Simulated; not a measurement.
**Single-point calculation, with input and output: CH5BSi**

- system: CH5BSi
- method: RHF-CCSD(T), frozen core/def2-TZVPP

The geometry comes from this level: PBE0-D4/def2-TZVP.

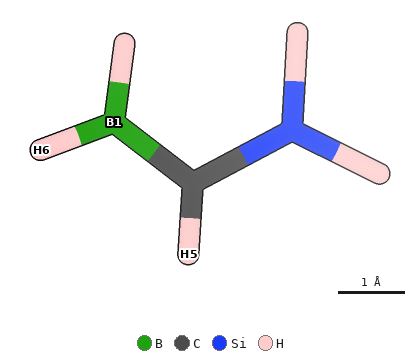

**Figure 1.** The structure as given in the input (stick view, seen on its broad side; atoms are numbered from 1 in the order of the input). Bond lengths as drawn: B–C 1.51 Å, B–H 1.20 Å, C–H 1.09 Å, C–Si 1.71 Å and H–Si 1.48 Å.

### Input
```yaml
crystal:
  periodic: [false, false, false]
  atoms:
    - {symbol: B, position_ang: [1.129647, 0.085398, 0.700747]}
    - {symbol: C, position_ang: [0.038340, 0.737679, -0.114370]}
    - {symbol: Si, position_ang: [-1.164485, -0.337345, -0.693758]}
    - {symbol: H, position_ang: [-2.346099, 0.039207, -1.510166]}
    - {symbol: H, position_ang: [0.000950, 1.802245, -0.323291]}
    - {symbol: H, position_ang: [2.033449, 0.714790, 1.175281]}
    - {symbol: H, position_ang: [1.102394, -1.102885, 0.887767]}
    - {symbol: H, position_ang: [-1.103794, -1.783903, -0.403403]}
basis:
  gaussian: {orbitals: def2-TZVPP}
correlation: {method: ccsd_t}
```

Run as:
```bash
dft run in.yaml --threads 2 --pin off --events-out ev --progress --plain --max-ram 4352MiB
```

### Output
```
Functional definition: HF
  name "HF"
  cite "Fock, Z. Phys. 61, 126 (1930) doi:10.1007/BF01340294"
  parent pbe
  exchange = exact_x
  correlation = 0
1000 factors; integrals over basis functions are off by at most 1.1e-3 eV
mean field evaluation 1: about -9639.2103 eV, gradient 3.4e1 eV
mean field evaluation 2: about -9639.2114 eV, gradient 3.4e1 eV
mean field evaluation 4: about -9642.6801 eV, gradient 3.5e0 eV
mean field evaluation 8: about -9642.7410 eV, gradient 2.5e-1 eV
mean field evaluation 16: about -9642.6801 eV, gradient 3.5e0 eV
mean field -9642.74172532 eV, -354.3642223203 hartree, gradient 9.1e-6 eV, S^2 0.000000; 0 other end points of the search recorded, 0 dependent functions left out
7 core orbitals not correlated: weight in the atoms' cores, before any rotation towards them, 1.000 or more for the frozen orbitals, at most 0.000 for the correlated occupied ones
reference -9642.74172532 eV, -354.3642223203 hartree; 8, 8 occupied and 159, 159 virtual orbitals, 1000 factors
second order -10.58662274 eV of doubles, -0.00000000 eV of singles
cycle   1  -11.21637757 eV  change   -6.3e-1 eV  update   8.1e-2
cycle   2  -11.56948572 eV  change   -3.5e-1 eV  update   2.6e-2
cycle   3  -11.63046882 eV  change   -6.1e-2 eV  update   1.1e-2
cycle   4  -11.62566949 eV  change    4.8e-3 eV  update   3.0e-3
cycle   5  -11.62533917 eV  change    3.3e-4 eV  update   1.4e-3
cycle   6  -11.62531958 eV  change    2.0e-5 eV  update   5.1e-4
cycle   7  -11.62535445 eV  change   -3.5e-5 eV  update   2.3e-4
cycle   8  -11.62545371 eV  change   -9.9e-5 eV  update   8.4e-5
cycle   9  -11.62545093 eV  change    2.8e-6 eV  update   2.8e-5
cycle  10  -11.62544060 eV  change    1.0e-5 eV  update   1.0e-5
```

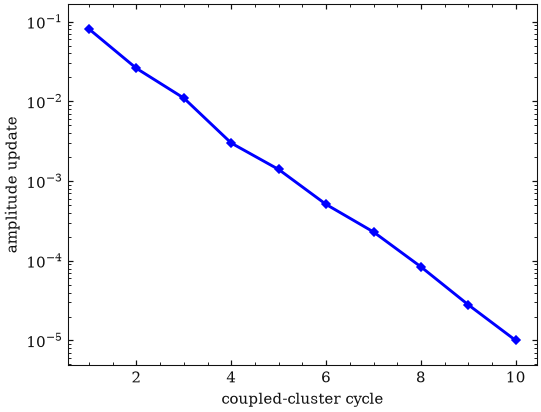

**Figure 2.** Convergence of the coupled-cluster equations: amplitude update against the coupled-cluster cycle. The residual falls at every step.

```
perturbative correction -0.51005340 eV, -0.0187441169 hartree
Total energy: -9654.87721932 eV, -354.8101934993 hartree
```

### Results in brief

```tsv
quantity	value
outcome	converged
total energy	−9654.8772 eV
mean-field energy	−9642.7417 eV
CCSD correlation	−11.6254 eV
(T) correction	−0.5101 eV
T1 diagnostic	0.013
SCF solution under orbital rotations	stable
hardware	2 threads of Arm Neoverse V1, 23 GiB of memory available, shared host
wall time	20 s (CPU time 39 s)
peak memory	1.4 GiB
```
